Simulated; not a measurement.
# Geometry relaxation of Si

Si (2 atoms in the cell), computed with DFT LDA, scalar-relativistic, plane waves, PAW, no spin polarisation.

The structure derives from a Materials Project entry. Figures and captions count atoms from 1; the log counts them from 0 in places.

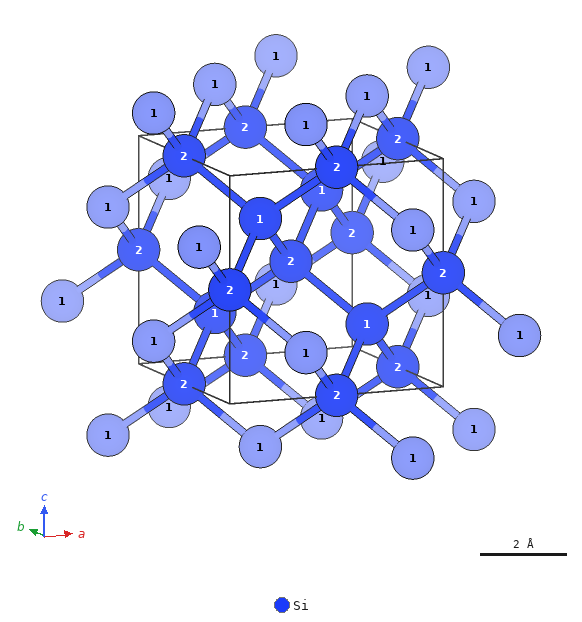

*The structure as given in the input (ball-and-stick view of the cell 4 times as large as that of the calculation, set on its symmetry axes, seen slightly off an axis; neighbours outside the cell are drawn fainter; atoms are numbered from 1 in the order of the input).*

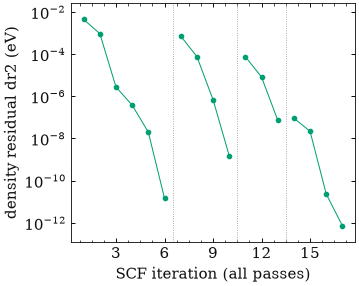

*Convergence of the self-consistent field: density residual dr2 against the SCF iteration. The dotted lines part the SCF passes of the relaxation: geometry steps, rejected trials and re-solves on a re-selected basis.*

The passes take 6, 4, 3 and 4 iterations.

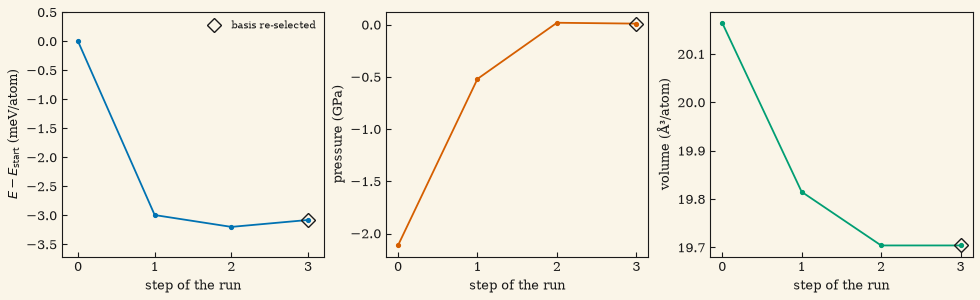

*Progress of the relaxation, step by step (the first geometry is step 0 here and step 1 in the log).*

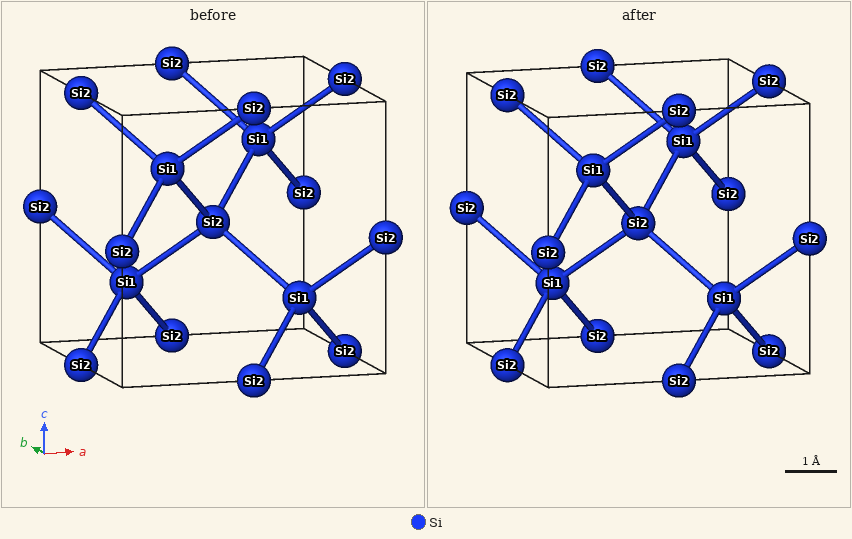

*Before (left) and after (right) the relaxation, at one scale (ball-and-stick view of the cell 4 times as large as that of the calculation, set on its symmetry axes, seen slightly off an axis).*

The atoms keep their places relative to the cell (all moves are under 0.005 Å). The drawn cell changes as follows: a = b = c 5.444 → 5.402 Å (−0.8 %); the volume changes by −2.3 %. Distances before and after: Si1–Si2 2.357 → 2.339 Å. The space group stays Fd-3m (No. 227). The energy falls by 3.2 meV per atom in 2 geometry steps. All forces vanish by symmetry, so only the cell relaxes. The pressure goes from −2.11 to 0.01 GPa. A last SCF at the same geometry on a re-selected plane-wave basis shifts the energy by +0.1 meV per atom. (Atoms are counted from 1 in the order of the input.)

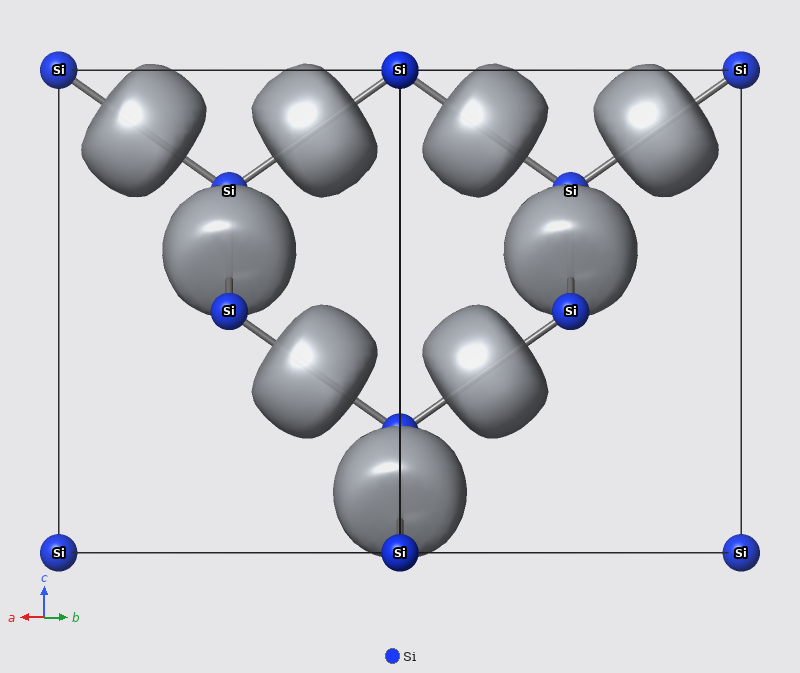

*Isosurface of the electron localisation function at 0.75 (grey), seen along [110]. Core shells and regions of very low density are left out. Sticks mark near contacts. The outline is the cell set on symmetry axes.*

The ELF exceeds this value in 16 regions between bonded Si–Si atoms (shared pairs), counted in one cell of 8 atoms. Along the contacts the grid gives the following. In a PAW calculation such maps are meaningful between the atoms, not at the nuclei.

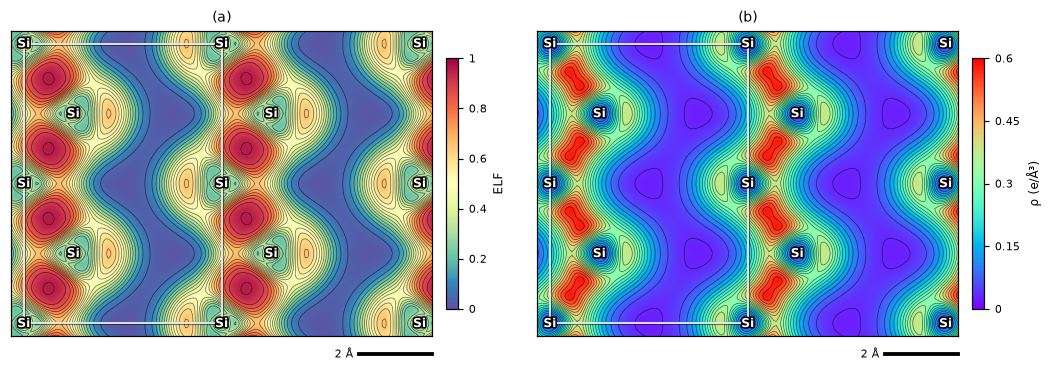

*(a) ELF; (b) valence pseudo-density on the (101) plane of the conventional cell.*

The section cuts through Si sites. Si–Si (2.34 Å): the density is about 0.57 e/Å³ at the midpoint, a local maximum along the line; the ELF peaks at about 0.95 between the atoms (a shared electron pair). Away from the nuclei the density in this plane falls to 0.02 e/Å³ at its lowest.

The input that produced these results follows, with the program's output.

### The input
```yaml
crystal:
  lattice:
    - [0.0, 2.72185119, 2.72185119]
    - [2.72185119, 0.0, 2.72185119]
    - [2.72185119, 2.72185119, 0.0]
  atoms:
    - { symbol: Si, position: [0.75, 0.75, 0.75] }
    - { symbol: Si, position: [0.5, 0.5, 0.5] }
basis:
  ecutwfc: 420
kpoints:
  mp_grid: { grid: [8, 8, 8] }
hamiltonian:
  xc: lda
scf:
  occupations: { method: gaussian, width: 0.02 }
output:
  forces: true
  stress: true
  eigenvalues: true
  write_density: true
  write_potential: true
  elf: true
  volumetric_format: npy
relax:
  adjacent_minimum: "off"
  f_tol: 0.005
  max_steps: 80
  cell: { stress_tol: 0.05 }
```

Launch command:
```bash
dft run input.yaml --threads 8 --pin off --max-ram 20480MiB --backend cpu --events-out ev --progress --plain --runs-dir out
```

### The program's output
```
Engine: dft, x86_64-unknown-linux-gnu
Pseudopotentials: kind: paw
Pseudopotential: Si, paw, valence charge 4, recommended cutoff 420 eV (normal), Si.paw
Functional definition: SPW92
  exchange = slater_x
  correlation = pw_c
Crystal: 2 atoms, lattice volume = 40.330 Å³
Basis set: ecut = 420 eV, 749 PW (Γ)
Bands: 8, of which v1, the nominal top of the filled ones, is band 4 counted from 1 (3 counted from 0)
Symmetry: 48 space group operations
Space group: Fd-3m (ITA 227), of the structure as read, at distance tolerance 3.4e-5 Å
k-points: 29 of 512
Non-local potential: Si, projectors of the file, l = 0: 2, l = 1: 2, l = 2: 2
PAW form: soft (Blöchl's): semilocal exchange-correlation on the pseudo side does not see the compensation charge
PAW frozen core: Si, regenerated for the run's functional, and the local potential with it (the file was generated under x = pbe(κ = 0.804, μ = 0.2195149727645171), c = pbe(β = 0.06672455060314922))
PAW one-centre angular grid: Si, 110 points (default); XC on 64 Gauss nodes
Initial density: superposition of atomic densities (neutral atoms: chi_scale 0, normalization atom), corrected by the library's trained network
Initial wavefunctions: pseudopotential atomic-orbital guess
Functional: x = slater, c = lda
SCF iter   1: F=—  HF=-1217.286885 eV  |F-HF|=—  |Δ(HF+E_count)|=         —  Δρ=4.26e-3  dr2=4.35e-3  ethr=1.77e-3  ⟨swp⟩=6.2  Hψ=2110  notcnv=0
preconditioner: auto → none  [insulator: Δε(μ)=0.531 eV  Ē_g=9.377 eV  σ=0.020 eV  W_gap=1.00  n_scr=8 (ndim 8)  ℏωp=16.5 eV  f_vac=0.000  D(μ)=0.00/eV (n_scr^D=0)  ε∞_Penn≈4.1]
SCF iter   2: F=—  HF=-1217.286363 eV  |F-HF|=—  |Δ(HF+E_count)|=   5.22e-4  Δρ=1.97e-3  dr2=9.21e-4  ethr=5.44e-5  ⟨swp⟩=2.1  Hψ=539  notcnv=0
SCF iter   3: F=—  HF=-1217.286197 eV  |F-HF|=—  |Δ(HF+E_count)|=   1.66e-4  Δρ=8.31e-5  dr2=2.71e-6  ethr=1.15e-5  ⟨swp⟩=1.2  Hψ=244  notcnv=0
SCF iter   4: F=—  HF=-1217.286199 eV  |F-HF|=—  |Δ(HF+E_count)|=   1.47e-6  Δρ=2.88e-5  dr2=3.78e-7  ethr=3.39e-8  ⟨swp⟩=2.1  Hψ=348  notcnv=0
iter 5 did not close the SCF: its close was put off for the readings that it lacked (scf_convergence_deferred on its scf_iter line)
SCF iter   5: F=-1217.286199 eV  HF=-1217.286199 eV  |F-HF|=8.45e-9  |Δ(HF+E_count)|=   1.39e-7  Δρ=8.08e-6  dr2=1.96e-8  ethr=4.72e-9  ⟨swp⟩=2.0  Hψ=348  notcnv=0
SCF iter   6: F=-1217.286199 eV  HF=-1217.286199 eV  |F-HF|=6.82e-12  |Δ(HF+E_count)|=   6.08e-9  Δρ=2.15e-7  dr2=1.45e-11  ethr=2.45e-10  ⟨swp⟩=5.0  Hψ=1146  notcnv=0
SCF 1 converged in 6 iterations: F = -1217.286199 eV  dr2 = 1.45e-11
  greatest PAW one-centre occupation: 0.639 electrons in one spin orbital (limit 2), on the Si atom at site 1 (counted from 0), in its partial waves of l = 0
relax step   1: F+E_penalty+E_count = -1217.28619870 eV  Δ(F+E_penalty+E_count) = +0.000e0 eV  max|allowed force component| = 3.238e-17 eV/Å  Δτ_max = 0.0000 Å  P = -2.114 GPa  Ω = 40.330 Å³  (6 SCF iters, accepted)
Crystal: 2 atoms, lattice volume = 39.630 Å³
Initial density: handed on by an earlier stage of this run
Initial wavefunctions: those handed on with the density
iter 1 solved again at ethr=8.53e-6 eV; its pass at ethr=3.10e-3 eV (dr2=6.83e-4 eV) is discarded
SCF iter   1: F=—  HF=-1217.292480 eV  |F-HF|=—  |Δ(HF+E_count)|=         —  Δρ=1.11e-3  dr2=7.08e-4  ethr=8.53e-6  ⟨swp⟩=2.2  Hψ=2178  notcnv=0
preconditioner: auto → none  [insulator: Δε(μ)=0.513 eV  Ē_g=9.465 eV  σ=0.020 eV  W_gap=1.00  n_scr=8 (ndim 8)  ℏωp=16.7 eV  f_vac=0.000  D(μ)=0.00/eV (n_scr^D=0)  ε∞_Penn≈4.1]
SCF iter   2: F=—  HF=-1217.292214 eV  |F-HF|=—  |Δ(HF+E_count)|=   2.66e-4  Δρ=3.94e-4  dr2=7.62e-5  ethr=8.53e-6  ⟨swp⟩=2.0  Hψ=330  notcnv=0
SCF iter   3: F=—  HF=-1217.292185 eV  |F-HF|=—  |Δ(HF+E_count)|=   2.85e-5  Δρ=4.92e-5  dr2=6.88e-7  ethr=9.53e-7  ⟨swp⟩=2.0  Hψ=348  notcnv=0
SCF iter   4: F=-1217.292185 eV  HF=-1217.292185 eV  |F-HF|=2.69e-10  |Δ(HF+E_count)|=   1.23e-7  Δρ=2.09e-6  dr2=1.52e-9  ethr=2.50e-9  ⟨swp⟩=9.3  Hψ=1696  notcnv=0
SCF 2 converged in 4 iterations: F = -1217.292185 eV  dr2 = 1.52e-9
  greatest PAW one-centre occupation: 0.640 electrons in one spin orbital (limit 2), on the Si atom at site 1 (counted from 0), in its partial waves of l = 0
relax step   2: F+E_penalty+E_count = -1217.29218534 eV  Δ(F+E_penalty+E_count) = -5.987e-3 eV  max|allowed force component| = 6.014e-17 eV/Å  Δτ_max = 0.0000 Å  P = -0.518 GPa  Ω = 39.630 Å³  energy of the carried Pulay correction = +1.885e-4 eV  (4 SCF iters, dr2 threshold 2.00e-7 eV, accepted)
Crystal: 2 atoms, lattice volume = 39.408 Å³
iter 1 solved again at ethr=9.08e-7 eV; its pass at ethr=3.10e-3 eV (dr2=7.26e-5 eV) is discarded
SCF iter   1: F=—  HF=-1217.292624 eV  |F-HF|=—  |Δ(HF+E_count)|=         —  Δρ=3.62e-4  dr2=7.50e-5  ethr=9.08e-7  ⟨swp⟩=1.9  Hψ=2100  notcnv=0
preconditioner: auto → none  [insulator: Δε(μ)=0.495 eV  Ē_g=9.489 eV  σ=0.020 eV  W_gap=1.00  n_scr=8 (ndim 8)  ℏωp=16.7 eV  f_vac=0.000  D(μ)=0.00/eV (n_scr^D=0)  ε∞_Penn≈4.1]
SCF iter   2: F=—  HF=-1217.292596 eV  |F-HF|=—  |Δ(HF+E_count)|=   2.81e-5  Δρ=1.28e-4  dr2=8.04e-6  ethr=9.08e-7  ⟨swp⟩=2.0  Hψ=331  notcnv=0
SCF iter   3: F=-1217.292593 eV  HF=-1217.292593 eV  |F-HF|=1.67e-8  |Δ(HF+E_count)|=   3.02e-6  Δρ=1.61e-5  dr2=7.31e-8  ethr=2.50e-9  ⟨swp⟩=7.1  Hψ=1607  notcnv=0
SCF 3 converged in 3 iterations: F = -1217.292593 eV  dr2 = 7.31e-8
  greatest PAW one-centre occupation: 0.641 electrons in one spin orbital (limit 2), on the Si atom at site 1 (counted from 0), in its partial waves of l = 0
relax step   3: F+E_penalty+E_count = -1217.29259261 eV  Δ(F+E_penalty+E_count) = -4.073e-4 eV  max|allowed force component| = 5.089e-17 eV/Å  Δτ_max = 0.0000 Å  P = +0.020 GPa  Ω = 39.408 Å³  energy of the carried Pulay correction = +2.490e-4 eV  (3 SCF iters, dr2 threshold 2.00e-7 eV, accepted)
Initial wavefunctions: pseudopotential atomic-orbital guess (no wavefunctions were taken with the density)
iter 1 solved again at ethr=1.06e-7 eV; its pass at ethr=3.10e-3 eV (dr2=8.45e-6 eV) is discarded
SCF iter   1: F=—  HF=-1217.292354 eV  |F-HF|=—  |Δ(HF+E_count)|=         —  Δρ=2.67e-5  dr2=9.16e-8  ethr=1.06e-7  ⟨swp⟩=3.0  Hψ=2826  notcnv=0
preconditioner: auto → none  [insulator: Δε(μ)=0.491 eV  Ē_g=9.487 eV  σ=0.020 eV  W_gap=1.00  n_scr=8 (ndim 8)  ℏωp=16.7 eV  f_vac=0.000  D(μ)=0.00/eV (n_scr^D=0)  ε∞_Penn≈4.1]
SCF iter   2: F=—  HF=-1217.292355 eV  |F-HF|=—  |Δ(HF+E_count)|=   1.17e-6  Δρ=1.32e-5  dr2=2.16e-8  ethr=1.14e-9  ⟨swp⟩=1.2  Hψ=238  notcnv=0
SCF iter   3: F=—  HF=-1217.292355 eV  |F-HF|=—  |Δ(HF+E_count)|=   1.36e-8  Δρ=3.84e-7  dr2=2.30e-11  ethr=2.70e-10  ⟨swp⟩=1.0  Hψ=234  notcnv=0
SCF iter   4: F=-1217.292355 eV  HF=-1217.292355 eV  |F-HF|=4.55e-13  |Δ(HF+E_count)|=  2.52e-11  Δρ=7.71e-8  dr2=7.25e-13  ethr=1.00e-12  ⟨swp⟩=6.2  Hψ=1021  notcnv=0
SCF 4 converged in 4 iterations: F = -1217.292355 eV  dr2 = 7.25e-13
relax step   4: F+E_penalty+E_count = -1217.29235526 eV  Δ(F+E_penalty+E_count) = +2.374e-4 eV  max|allowed force component| = 3.007e-17 eV/Å  Δτ_max = 0.0000 Å  P = +0.012 GPa  Ω = 39.408 Å³  stress off target by 1.16e-2 GPa  SCF on the basis re-selected at this cell (its energy is not comparable with the rows above)  (4 SCF iters)
basis re-selected at this cell: Δ(F+E_penalty+E_count) = +2.374e-4 eV, ΔP = -0.008 GPa vs the last step (what re-selecting the basis moved, of the pressure what is left beyond the Pulay correction that the steps carried, after the strain that the cell walked since its last selection, with what the two solves' SCF thresholds leave and, on support functions, any second-order correction that the steps lacked; it is no measure of the basis error at this ecutwfc). This SCF's stress stands 1.16e-2 GPa from its target on what of the cell is left free (relax.cell.stress_tol is 5.00e-2 GPa) and its largest allowed force component is 3.01e-17 eV/Å (relax.f_tol is 5.00e-3 eV/Å): within both
SCF converged after 4 iterations
Free energy (F): -1217.292355 eV
Harris-Foulkes:  -1217.292355 eV  (|F-HF|=4.55e-13)
Internal energy: -1217.292355 eV  (E = F + TS)
E sigma→0 (E₀):  -1217.292355 eV
Fermi energy:    6.465677 eV
--- Per-component energies (eV) ---
  E_band       = 8.809584
  E_kinetic    = 81.489061
  E_local      = -55.931839  (includes V_loc(G=0)·N_el)
  E_nonlocal   = 54.261932
  E_hartree    = 14.698963
  E_xc         = -109.860479
  E_vxc        = -94.576196  (∫ρ·V_xc dr)
  E_paw        = -972.370245  (= ΣΔE_a)
  E_vpaw       = -5.831314  (= ΣTr[D̂ρ^β])
  E_aug_tail   = 0.000011  (compensation charges beyond the density's cutoff)
  E_ewald      = -229.748422
  E_core_change = 0.168661  (= ΣΔE_core)
  E_smearing   = -0.000000  (= −TS)
  E_closure    = 0.000000  (closes the sum)
  Σ components = -1217.292355   (vs F -1217.292355, Δ=0.00e0)
--- Forces (eV/Å), atoms counted from 1 ---
  atom   1  Si     0.00000000     0.00000000     0.00000000
  atom   2  Si    -0.00000000    -0.00000000     0.00000000
  max |Σ_I F_I| component: 4.63e-17 eV/Å
--- Stress (GPa, compression-positive) ---
        0.011642       0.000000       0.000000
        0.000000       0.011642      -0.000000
        0.000000      -0.000000       0.011642
  P = ⅓ Tr σ = 0.0116 GPa (0.116 kbar)
--- Band table (eV; the first three rows and the last of 29) ---
  k-point 0: bands = ["-5.8542", "6.2205", "6.2205", "6.2205", "8.7527", "8.7527", "8.7527", "9.5835"]
  k-point 1: bands = ["-5.6472", "4.6002", "5.9264", "5.9264", "8.6827", "9.1830", "9.1830", "10.9249"]
  k-point 2: bands = ["-5.0428", "2.2444", "5.4511", "5.4511", "8.1950", "9.6980", "9.6980", "13.1023"]
  k-point 28: bands = ["-1.4793", "-1.4793", "2.2757", "2.2757", "10.4031", "10.4031", "11.1977", "11.1977"]
--- Relaxed structure (3 steps of the walk, 3 accepted, 1 SCFs on fresh bases) ---
  F+E_penalty+E_count = -1217.29235526 eV   max|allowed force component| = 3.007e-17 eV/Å   (the final SCF, on the basis selected at the relaxed cell)
  cell:  # Å, volume = 39.4085 Å³
    - [2.5476860164477955e-34, 2.7009711377323886, 2.700971137732388]
    - [2.7009711377323886, 3.821529024671692e-34, 2.700971137732388]
    - [2.7009711377323886, 2.7009711377323886, 2.038148813158236e-34]
  atoms:
    - { symbol: Si, position: [0.7500000000000001, 0.7500000000000001, 0.7499999999999999] }
    - { symbol: Si, position: [0.5000000000000001, 0.5000000000000001, 0.4999999999999999] }
```

### Trajectory as extended XYZ (Å, eV, eV/Å), 4 frames, from step=1 to step=4
```
2
Lattice="0.0000 2.7219 2.7219 2.7219 0.0000 2.7219 2.7219 2.7219 0.0000" Properties=species:S:1:pos:R:3:forces:R:3 step=1 energy=-1217.28620 pressure_GPa=-2.11
Si    4.0828    4.0828    4.0828    0.0000   0.0000   0.0000
Si    2.7219    2.7219    2.7219    0.0000   0.0000   0.0000
2
Lattice="0.0000 2.7060 2.7060 2.7060 0.0000 2.7060 2.7060 2.7060 0.0000" Properties=species:S:1:pos:R:3:forces:R:3 step=2 energy=-1217.29219 pressure_GPa=-0.52
Si    4.0590    4.0590    4.0590    0.0000   0.0000   0.0000
Si    2.7060    2.7060    2.7060    0.0000   0.0000   0.0000
2
Lattice="0.0000 2.7010 2.7010 2.7010 0.0000 2.7010 2.7010 2.7010 0.0000" Properties=species:S:1:pos:R:3:forces:R:3 step=3 energy=-1217.29259 pressure_GPa=0.02
Si    4.0515    4.0515    4.0515    0.0000   0.0000   0.0000
Si    2.7010    2.7010    2.7010    0.0000   0.0000   0.0000
2
Lattice="0.0000 2.7010 2.7010 2.7010 0.0000 2.7010 2.7010 2.7010 0.0000" Properties=species:S:1:pos:R:3:forces:R:3 step=4 energy=-1217.29236 pressure_GPa=0.01
Si    4.0515    4.0515    4.0515    0.0000   0.0000   0.0000
Si    2.7010    2.7010    2.7010    0.0000   0.0000   0.0000
```

### Summary

| quantity | value |
| --- | --- |
| outcome | converged |
| space group (tolerance 0.01 Å) | Fd-3m (227) |
| electrons treated | 8 |
| free energy | −1217.2924 eV |
| Fermi energy | 6.466 eV |
| gap on the k-point mesh | 0.49 eV |
| pressure | 0.01 GPa |
| final volume | 39.41 Å³ |
| largest force (length of the vector) at the end | under 0.001 eV/Å |
| final cell | a = 3.820 Å, b = 3.820 Å, c = 3.820 Å, α = 60.00°, β = 60.00°, γ = 60.00° |
| hardware | 8 threads of Intel Xeon @ 2.50GHz (Skylake/Cascade Lake), 189 GiB of memory available, shared host |
| wall time | 8.7 s (CPU time 8 s) |
| peak memory | 0.32 GiB |
